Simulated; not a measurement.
# Majority and minority bands of monolayer 1T-MnO₂

A single sheet of 1T-MnO₂, cut from the crystal (space group P3̄m1), with relaxed atoms (a = 2.838 Å in the plane). The run ends with a net moment of 3.0 μB a cell. Taken from an LDA+U calculation by the program (a plane-wave cutoff of 420 eV and 12 × 12 × 1 k-points). Zero is the highest filled state on the path.

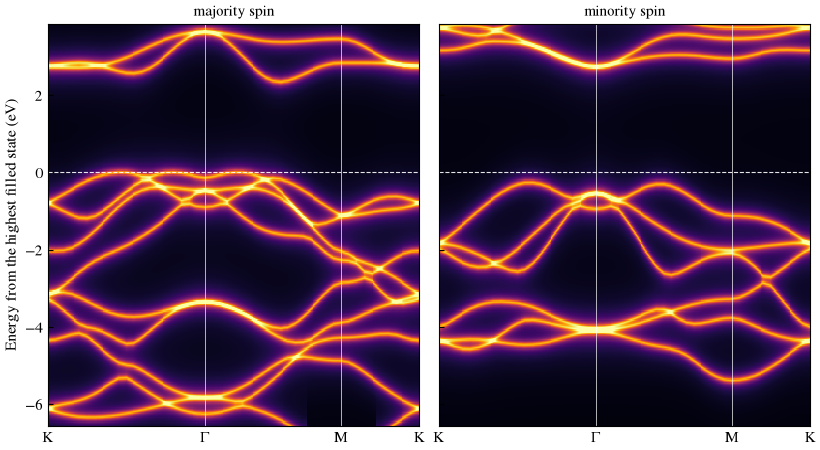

Both spins have a gap on this path: 2.34 eV for the majority, 3.00 eV for the minority. At Γ, 9 majority and 6 minority levels are filled in the window shown. The state was reached from one start with parallel moments; other magnetic orders weren't compared here. For this picture levels are drawn 120 meV wide (full width at half height), and joined by number between the computed points, so a crossing can look like a narrow gap; bright means much weight. Whether MnO₂ takes this crystal structure at room conditions isn't tested here. Spin–orbit coupling is left out.

Measured cost: 13 s on 2 threads of Arm Neoverse V2, shared host (SCF, states at listed k-points, fields at the nuclei and DOS, LDA+U, spin-polarised, MnO2, 3 atoms, k-mesh 12×12×1, cutoff 420 eV).
